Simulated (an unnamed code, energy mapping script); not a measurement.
# MnO in the rock-salt structure: J from the energies of magnetic orders, part 2 of 2

Aim: the exchange couplings of MnO in the rock-salt structure from the energies of a few collinear orders, and the ordering temperature that they give.

r²SCAN; plane waves, collinear spin, no spin–orbit coupling.

So far. Step 4 (Order 3: parallel, cell B of 4 atoms): The run ends ferromagnetic. For each magnetic atom its energy differs from the parallel run of the first cell by 0.02 meV, an error that one common reference would have brought in. Step 5 (Run 4 (compensated +−; cell B, 4 atoms)): The run ends antiferromagnetic, 78.27 meV a magnetic atom below the parallel order of its cell.

In doubt: warnings of the run leave room for a lower electronic state (steps 6, 8, 10), so energies may not be the lowest and differences between runs may mislead.

**6. Order 5: parallel, cell C of 6 atoms**

A new cell needs its own zero of energy.

File input.yaml:

```yaml
crystal:
  lattice:
    - [0.0, -2.269462111, -2.269462111]
    - [-4.538924222, 0.0, 0.0]
    - [2.269462111, 4.538924222, -2.269462111]
  atoms:
    - { symbol: Mn, position: [0.666666667, 0.666666667, 0.333333333], spin: 4.5 }
    - { symbol: Mn, position: [0.333333333, 0.333333333, 0.666666667], spin: 4.5 }
    - { symbol: Mn, position: [0.0, 0.0, 0.0], spin: 4.5 }
    - { symbol: O, position: [0.666666667, 0.166666667, 0.333333333] }
    - { symbol: O, position: [0.333333333, 0.833333333, 0.666666667] }
    - { symbol: O, position: [0.0, 0.5, 0.0] }
magnetization:
  spin_polarized: true
kpoints:
  mp_grid: { grid: [12, 12, 12] }
hamiltonian:
  xc: r2scan
scf:
  occupations: { method: fermi_dirac, width: 0.05 }
output:
  eigenvalues: true
```

The run is started by

```console
$ dft run input.yaml --threads 4 --pin off --max-ram 8192MiB --backend cpu --events-out ev --progress --plain --runs-dir out
```

Numbers of over 12 decimals in the logs are rounded to 6 here.

Output:

```text
[...]
Crystal: 6 atoms, lattice volume = 70.133 Å³
Basis set: ecut = 500 eV, 1805 PW (Γ), exchange–correlation on 96×144×180 points (64 copies of the dense FFT grid, shifted against one another)
Bands: 46, of which v1, the nominal top of the filled ones, is band 32 counted from 1 (31 counted from 0)
Symmetry: 24 space group operations
[...]
k-points: 280 of 1728
[...]
k-point 0 ↑: bands = [... 28 lower, 9.0065, 9.0418, 9.0418, 9.3131, 9.3131, 9.7208, 9.7208, 10.0147, ... 10 higher]
  k-point 1 ↑: bands = [... 28 lower, 9.1158, 9.1891, 9.2411, 9.2919, 9.3763, 9.6796, 9.7514, 9.9814, ... 10 higher]
  k-point 2 ↑: bands = [... 28 lower, 9.1622, 9.2679, 9.2881, 9.4295, 9.6345, 9.7398, 9.7648, 9.9213, ... 10 higher]
  k-point 279 ↓: bands = [... 28 lower, 15.0372, 15.0372, 15.3820, 15.3820, 15.4025, 15.7385, 16.1720, 16.2066, ... 10 higher]
[key lines of the parts left out:]
SCF converged after 15 iterations
Magnetization: 15.0000 μB (39.0000 up, 24.0000 down)
Free energy (F): -13420.727939 eV
Fermi energy:    12.018698 eV
```

Elapsed: 67 s, on 4 threads of Arm Neoverse V2, shared host; peak memory 1.7 GiB; 4.2 min of CPU time.

The run ends ferromagnetic. For each magnetic atom its energy differs from the parallel run of the first cell by 0.02 meV, an error that one common reference would have brought in.

**7. Order 6: uncompensated ++−, cell C of 6 atoms**

This order reverses 6.67 of the 12 neighbours at 3.21 Å, 2.67 of the 6 neighbours at 4.54 Å and 8 of the 24 neighbours at 5.56 Å, counted for an average magnetic atom.

input.yaml, as its differences from that of step 6:

```diff
@@ -8,3 +8,3 @@
     - { symbol: Mn, position: [0.333333333, 0.333333333, 0.666666667], spin: 4.5 }
-    - { symbol: Mn, position: [0.0, 0.0, 0.0], spin: 4.5 }
+    - { symbol: Mn, position: [0.0, 0.0, 0.0], spin: -4.5 }
     - { symbol: O, position: [0.666666667, 0.166666667, 0.333333333] }
```

Output:

```text
[...]
Crystal: 6 atoms, lattice volume = 70.133 Å³
Basis set: ecut = 500 eV, 1805 PW (Γ), exchange–correlation on 96×144×180 points (64 copies of the dense FFT grid, shifted against one another)
Bands: 46, of which v1, the nominal top of the filled ones, is band 32 counted from 1 (31 counted from 0)
Symmetry: 8 space group operations
[...]
k-points: 280 of 1728
[...]
k-point 0 ↑: bands = [... 28 lower, 9.3020, 9.3051, 9.7493, 9.7894, 10.0224, 11.3267, 12.1848, 14.0814, ... 10 higher]
  k-point 1 ↑: bands = [... 28 lower, 9.2990, 9.3816, 9.7467, 9.8913, 10.0043, 11.3041, 12.3414, 14.0911, ... 10 higher]
  k-point 2 ↑: bands = [... 28 lower, 9.2907, 9.4887, 9.7384, 9.9527, 10.0857, 11.2595, 12.7504, 14.1155, ... 10 higher]
  k-point 279 ↓: bands = [... 28 lower, 11.4398, 14.5884, 14.6304, 14.9046, 14.9648, 15.3134, 15.5690, 15.6669, ... 10 higher]
[key lines of the parts left out:]
SCF converged after 14 iterations
Magnetization: 5.0000 μB (34.0000 up, 29.0000 down)
Free energy (F): -13420.901053 eV
Fermi energy:    12.047966 eV
```

Elapsed: 63 s, on 4 threads; peak memory 1.7 GiB.

The run ends ferrimagnetic, 57.90 meV a magnetic atom below the parallel order of its cell.

**8. Run 7 (parallel; cell D, 6 atoms)**

The parallel order again, as the reference for this cell.

This run holds the same structure in another cell (b 4.539 → 3.210 Å, c 5.559 → 7.177 Å, α 114.1 → 102.9°, β 106.8 → 102.9°).

input.yaml, the sections that differ from step 7:

```yaml
crystal:
  lattice:
    - [0.0, 2.269462111, 2.269462111]
    - [0.0, 2.269462111, -2.269462111]
    - [-6.808386333, -2.269462111, 0.0]
  atoms:
    - { symbol: Mn, position: [0.0, 0.0, 0.0], spin: 4.5 }
    - { symbol: Mn, position: [0.333333333, 0.333333333, 0.666666667], spin: 4.5 }
    - { symbol: Mn, position: [0.666666667, 0.666666667, 0.333333333], spin: 4.5 }
    - { symbol: O, position: [0.833333333, 0.833333333, 0.666666667] }
    - { symbol: O, position: [0.166666667, 0.166666667, 0.333333333] }
    - { symbol: O, position: [0.5, 0.5, 0.0] }
# magnetization, kpoints, hamiltonian, scf, output: as in step 7
```

Output:

```text
[...]
Crystal: 6 atoms, lattice volume = 70.133 Å³
Basis set: ecut = 500 eV, 1793 PW (Γ), exchange–correlation on 96×96×216 points (64 copies of the dense FFT grid, shifted against one another)
Bands: 46, of which v1, the nominal top of the filled ones, is band 32 counted from 1 (31 counted from 0)
Symmetry: 48 space group operations
[...]
k-points: 163 of 1728
[...]
k-point 0 ↑: bands = [... 28 lower, 8.5542, 9.0068, 9.0068, 9.2711, 9.2711, 9.6759, 9.6759, 9.6759, ... 10 higher]
  k-point 1 ↑: bands = [... 28 lower, 8.6986, 9.0094, 9.1974, 9.2429, 9.2968, 9.6516, 9.6516, 9.6865, ... 10 higher]
  k-point 2 ↑: bands = [... 28 lower, 8.8611, 9.0173, 9.2129, 9.3190, 9.4550, 9.6192, 9.6192, 9.6790, ... 10 higher]
  k-point 162 ↓: bands = [... 28 lower, 15.3624, 15.3624, 15.4030, 15.5886, 15.5886, 15.6205, 15.6205, 15.7377, ... 10 higher]
[key lines of the parts left out:]
SCF converged after 15 iterations
Magnetization: 15.0000 μB (39.0000 up, 24.0000 down)
Free energy (F): -13420.727909 eV
Fermi energy:    12.028206 eV
```

The job ended after 41 s (4 threads; peak memory 1.2 GiB; 2.6 min of CPU time).

The run ends ferromagnetic. For each magnetic atom its energy differs from the parallel run of the first cell by 0.02 meV, an error that one common reference would have brought in.

**9. Run 8 (uncompensated ++−; cell D, 6 atoms)**

This order reverses 5.33 of the 12 neighbours at 3.21 Å, 1.33 of the 6 neighbours at 4.54 Å and 16 of the 24 neighbours at 5.56 Å, counted for an average magnetic atom.

input.yaml, as its differences from that of step 8:

```diff
@@ -8,3 +8,3 @@
     - { symbol: Mn, position: [0.333333333, 0.333333333, 0.666666667], spin: 4.5 }
-    - { symbol: Mn, position: [0.666666667, 0.666666667, 0.333333333], spin: 4.5 }
+    - { symbol: Mn, position: [0.666666667, 0.666666667, 0.333333333], spin: -4.5 }
     - { symbol: O, position: [0.833333333, 0.833333333, 0.666666667] }
```

Output:

```text
[...]
Crystal: 6 atoms, lattice volume = 70.133 Å³
Basis set: ecut = 500 eV, 1793 PW (Γ), exchange–correlation on 96×96×216 points (64 copies of the dense FFT grid, shifted against one another)
Bands: 46, of which v1, the nominal top of the filled ones, is band 32 counted from 1 (31 counted from 0)
Symmetry: 16 space group operations
[...]
k-points: 163 of 1728
[...]
k-point 0 ↑: bands = [... 28 lower, 9.0751, 9.2541, 9.3560, 9.7220, 9.7220, 10.0594, 12.1518, 13.1750, ... 10 higher]
  k-point 1 ↑: bands = [... 28 lower, 9.0753, 9.2539, 9.4600, 9.7161, 9.7161, 10.0536, 12.2379, 13.1748, ... 10 higher]
  k-point 2 ↑: bands = [... 28 lower, 9.0982, 9.2533, 9.6177, 9.6984, 9.6984, 10.0391, 12.4811, 13.1741, ... 10 higher]
  k-point 162 ↓: bands = [... 28 lower, 10.2207, 13.5356, 13.5356, 15.0796, 15.0796, 15.3006, 15.3481, 15.5292, ... 10 higher]
[key lines of the parts left out:]
SCF converged after 14 iterations
Magnetization: 5.0001 μB (34.0001 up, 28.9999 down)
Free energy (F): -13420.844601 eV
Fermi energy:    12.107915 eV
```

Wall time 41 s (4 threads); peak memory 1.2 GiB; 2.6 min of CPU time.

The run ends ferrimagnetic, 39.06 meV a magnetic atom below the parallel order of its cell.

**10. Order 9: parallel, cell E of 6 atoms**

A new cell needs its own zero of energy.

This run holds the same structure in another cell (c 7.177 → 7.862 Å, α 102.9 → 90.0°, β 102.9 → 90.0°, γ 90.0 → 120.0°).

File input.yaml:

```yaml
crystal:
  lattice:
    - [0.0, 2.269462111, 2.269462111]
    - [-2.269462111, 0.0, -2.269462111]
    - [-4.538924222, -4.538924222, 4.538924222]
  atoms:
    - { symbol: Mn, position: [0.0, 0.0, 0.0], spin: 4.5 }
    - { symbol: Mn, position: [0.333333333, 0.666666667, 0.666666667], spin: 4.5 }
    - { symbol: Mn, position: [0.666666667, 0.333333333, 0.333333333], spin: 4.5 }
    - { symbol: O, position: [0.666666667, 0.333333333, 0.833333333] }
    - { symbol: O, position: [0.0, 0.0, 0.5] }
    - { symbol: O, position: [0.333333333, 0.666666667, 0.166666667] }
magnetization:
  spin_polarized: true
kpoints:
  mp_grid: { grid: [13, 13, 5] }
hamiltonian:
  xc: r2scan
scf:
  occupations: { method: fermi_dirac, width: 0.05 }
output:
  eigenvalues: true
```

Output:

```text
[...]
Crystal: 6 atoms, lattice volume = 70.133 Å³
Basis set: ecut = 500 eV, 1811 PW (Γ), exchange–correlation on 96×96×240 points (64 copies of the dense FFT grid, shifted against one another)
Bands: 46, of which v1, the nominal top of the filled ones, is band 32 counted from 1 (31 counted from 0)
Symmetry: 36 space group operations
[...]
k-points: 91 of 845
[...]
k-point 0 ↑: bands = [... 28 lower, 9.0069, 9.1182, 9.1182, 9.1182, 9.1182, 9.4884, 9.4884, 11.4092, ... 10 higher]
  k-point 1 ↑: bands = [... 28 lower, 8.9769, 9.2314, 9.2314, 9.2882, 9.3902, 9.3902, 9.6703, 10.9986, ... 10 higher]
  k-point 2 ↑: bands = [... 28 lower, 8.9536, 9.1062, 9.2944, 9.2944, 9.7819, 9.9532, 9.9532, 10.5029, ... 10 higher]
  k-point 90 ↓: bands = [... 28 lower, 14.8387, 15.0249, 15.5325, 15.5445, 15.5742, 15.6656, 15.6744, 15.7302, ... 10 higher]
[key lines of the parts left out:]
SCF converged after 15 iterations
Magnetization: 15.0000 μB (39.0000 up, 24.0000 down)
Free energy (F): -13420.727841 eV
Fermi energy:    12.029776 eV
```

Wall time 24 s (4 threads); peak memory 0.91 GiB; 88 s of CPU time.

The run ends ferromagnetic. For each magnetic atom its energy differs from the parallel run of the first cell by 0.04 meV, an error that one common reference would have brought in.

**11. Order 10: uncompensated ++−, cell E of 6 atoms**

This order reverses 4 of the 12 neighbours at 3.21 Å, 4 of the 6 neighbours at 4.54 Å and 12 of the 24 neighbours at 5.56 Å, counted for an average magnetic atom.

input.yaml, as its differences from that of step 10:

```diff
@@ -8,3 +8,3 @@
     - { symbol: Mn, position: [0.333333333, 0.666666667, 0.666666667], spin: 4.5 }
-    - { symbol: Mn, position: [0.666666667, 0.333333333, 0.333333333], spin: 4.5 }
+    - { symbol: Mn, position: [0.666666667, 0.333333333, 0.333333333], spin: -4.5 }
     - { symbol: O, position: [0.666666667, 0.333333333, 0.833333333] }
```

Output:

```text
[...]
Crystal: 6 atoms, lattice volume = 70.133 Å³
Basis set: ecut = 500 eV, 1811 PW (Γ), exchange–correlation on 96×96×240 points (64 copies of the dense FFT grid, shifted against one another)
Bands: 46, of which v1, the nominal top of the filled ones, is band 32 counted from 1 (31 counted from 0)
Symmetry: 12 space group operations
[...]
k-points: 91 of 845
[...]
k-point 0 ↑: bands = [... 28 lower, 9.1247, 9.5162, 9.9227, 9.9227, 11.4557, 11.4557, 12.1801, 14.3128, ... 10 higher]
  k-point 1 ↑: bands = [... 28 lower, 9.1199, 9.5116, 10.0687, 10.0687, 11.3955, 11.3955, 12.4913, 14.3153, ... 10 higher]
  k-point 2 ↑: bands = [... 28 lower, 9.1130, 9.5118, 10.2960, 10.2960, 11.2761, 11.2761, 13.1673, 14.1232, ... 10 higher]
  k-point 90 ↓: bands = [... 28 lower, 10.7057, 14.4539, 14.5045, 14.8860, 15.1385, 15.2157, 15.3781, 15.5910, ... 10 higher]
[key lines of the parts left out:]
SCF converged after 14 iterations
Magnetization: 5.0000 μB (34.0000 up, 29.0000 down)
Free energy (F): -13420.891908 eV
Fermi energy:    11.909181 eV
```

It took 23 s on 4 threads; peak memory 0.91 GiB.

The run ends ferrimagnetic, 54.88 meV a magnetic atom below the parallel order of its cell.

**12. Mapping onto a Heisenberg model**

Each energy difference is a sum of couplings weighted by the pairs that the order reverses. A few near shells are fitted to the differences by least squares. Energies are those extrapolated to zero occupation width, not the free energies F.

The orders that converged (zero: parallel moments in the same cell):

```tsv
order	atoms	energy (meV a magnetic atom)	moments (μB)	moments kept as typed	opposed neighbours at 3.21, 4.54, 5.56 Å
parallel in cell A	4	0.00	4.31	yes	0, 0, 0
compensated +− in cell A	4	-39.12	4.30	yes	8, 0, 16
parallel in cell B	4	0.00	4.31	yes	0, 0, 0
compensated +− in cell B	4	-78.27	4.26	yes	6, 6, 12
parallel in cell C	6	0.00	4.31	yes	0, 0, 0
uncompensated ++− in cell C	6	-57.90	4.26 to 4.29	yes	6.67, 2.67, 8
parallel in cell D	6	0.00	4.31	yes	0, 0, 0
uncompensated ++− in cell D	6	-39.06	4.28 to 4.30	yes	5.33, 1.33, 16
parallel in cell E	6	0.00	4.31	yes	0, 0, 0
uncompensated ++− in cell E	6	-54.88	4.26 to 4.28	yes	4, 4, 12
```

The Heisenberg fit (each pair counts twice, positive J is ferromagnetic):

```tsv
pair	distance (Å)	neighbours	J (meV)
Mn–Mn	3.21	12	-2.46
Mn–Mn	4.54	6	-4.11
Mn–Mn	5.56	24	0.0127
Mn–Mn	6.42	12	-0.255
```

These orders cannot tell some unfitted shells from fitted ones: the value at 3.21 Å holds J(3.21) + 4 J(8.49); other unfitted shells add to the values wholly or in part.

Adding the shell at 7.18 Å gives -2.4, -4.1, 0.023, -0.27 and -0.046 meV and a mean-field temperature of 164 K, an exact solve that tests nothing.

Limits of this fit: some orders are gapless and others have a gap.

In mean field these couplings order at 167 K, at q = (0.50, 0.50, 0.50) in fractions of the conventional cell's reciprocal vectors, and give a Curie–Weiss temperature of -440 K.

**13. Ordering temperature by Monte Carlo**

Mean field ignores fluctuations and overstates the ordering temperature, so the model is also sampled. The heat capacity peaks where order sets in.

Classical unit spins with these couplings on 8×8×4 copies of a cell that holds the lowest order (512 spins), heat-bath sweeps, cooled from random directions, 831 sweeps to settle and 2493 measured at each temperature, averaged over 4 runs.

```tsv
T (K)	order along the lowest pattern	net moment	heat capacity (k_B a spin)
20.1	0.36	0.01	1.03
34.3	0.34	0.01	1.07
55.7	0.37	0.01	1.26
70.0	0.35	0.01	1.35
84.3	0.31	0.01	1.62
98.5	0.27	0.02	1.91
106	0.22	0.02	1.89
120	0.15	0.02	1.07
134	0.11	0.02	0.67
148	0.10	0.02	0.46
170	0.08	0.02	0.33
184	0.07	0.02	0.27
```

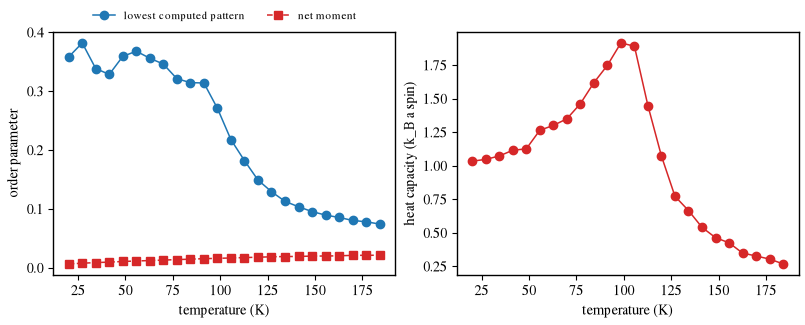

Order parameter and heat capacity against temperature.

The smoothed heat capacity peaks at 99 K. The order column follows one pattern alone; equivalent domains or another pattern share the rest.

**14. Beside the first set of runs**

The first set of orders, under PBE+U (4 eV), took 9 min of CPU time summed over its finished orders (seed run apart), these 20 min.

```tsv
quantity	this set	first set
J at 3.21 Å, meV	-2.46	-2.72
J at 4.54 Å, meV	-4.11	-2.02
J at 5.56 Å, meV	0.0127	-0.0149
J at 6.42 Å, meV	-0.255	-0.152
ordering temperature, mean field, K	167	79.4
heat-capacity peak, Monte Carlo, K	99	26.3
```

The coupling that led in the first set goes from -2.72 to -2.46 meV.

**15. Outcome**

```json
{"lowest order tried": "compensated +− in cell B", "largest fitted value (a combination of shells), Mn–Mn at 4.54 Å": "-4.11 meV", "ordering temperature, mean field": "167 K", "heat-capacity peak, Monte Carlo": "99 K"}
```

What this shows: Of the orders tried, MnO in the rock-salt structure prefers the order “compensated +− in cell B” under r²SCAN, with 6 of 12 neighbours at 3.21 Å, 6 of 6 neighbours at 4.54 Å and 12 of 24 neighbours at 5.56 Å opposed, and the heat capacity of the fitted model peaks near 99 K (Monte Carlo, classical spins). The coupling at 4.54 Å is 2.0 times that of the first set, at 2.3 times the CPU time. The largest fitted coupling is the Mn–Mn pair at 4.54 Å, antiferromagnetic at -4.1 meV, across a ligand at about 180°. The orders also reverse pairs at 7.18 Å, which are not fitted, so the fitted values hold their part too. With 5 differences for 4 couplings the fit misses by 0.57 meV at most, a small part of the spread. In the fitted orders moments change by up to 1.3 % against the parallel run of the same cell, so their size stays put. The fit is in doubt: some orders are gapless and others have a gap. The couplings are then rough, the small ones most of all. Monte Carlo puts the peak at 0.59 of the mean-field temperature, since mean field leaves out fluctuations. In tests on simple cubic and body-centred models such peaks lay 5 to 6 % under the bulk value. On cooling, the order along the one computed pattern stays at or under 0.38: the model settles in an equivalent domain, a degenerate mixture or another order. The Curie–Weiss temperature is 4.4 times the peak temperature in size, a mark of frustration. The parallel order holds 5 μB a magnetic atom, spin 2.5; the common factor (S+1)/S would raise the classical 99 K to 139 K, a correction that often overshoots. The classical value and the one scaled by (S+1)/S differ by a factor of 1.4, so closeness of either to the measured temperature is partly a matter of convention. The cell was built from a prototype and relaxed; a distortion that needs a larger cell, or another structure that the compound may prefer, is not captured.

1 further run of the session is left out of this account and of its counts and ranges: runs hit by known faults of a program or its files, repeats, responses too ill-conditioned to give a U, cells squeezed past sense, harmless faults, or fits whose shells could not be counted again from the structure.

Calculation against experiment:

```
                             quantity  measured    PBE (U 4 eV)  r²SCAN, Monte Carlo  r²SCAN, Monte Carlo × (S+1)/S
               lattice constant a (Å)     4.446  4.539 (+2.1 %)                    -                              -
ordering temperature (spin model) (K)       118               -         99 (-16.1 %)                  139 (+17.5 %)
```

Measured values from arxiv:0707.0820 (2007) and arxiv:1410.6377 (2014).

**Verdict.** The lattice constant a is off by +2.1 %. For the ordering temperature, of the levels listed nearest comes r²SCAN, Monte Carlo (-16.1 %) and farthest r²SCAN, Monte Carlo × (S+1)/S (+17.5 %). Zero-point motion and thermal expansion (measured at up to 300 K) are not in the computed lattice constants.

[Logs and program files are shortened in this print: banners, set-up blocks, solver, clock and traceback lines can be left out without a mark of their own.]

[Logs are printed without paths, hosts, clocks, repeated set-up lines and the standing remarks that a program may print on its own settings, such as how far it seeks lower states.]

[Hosts, paths, dates, database ids (printed as entryN), source tags and the programs' standing remarks are cut or masked in the printed files.]

[Where a cell is said to come from a database of computed structures, the database is the Materials Project.]
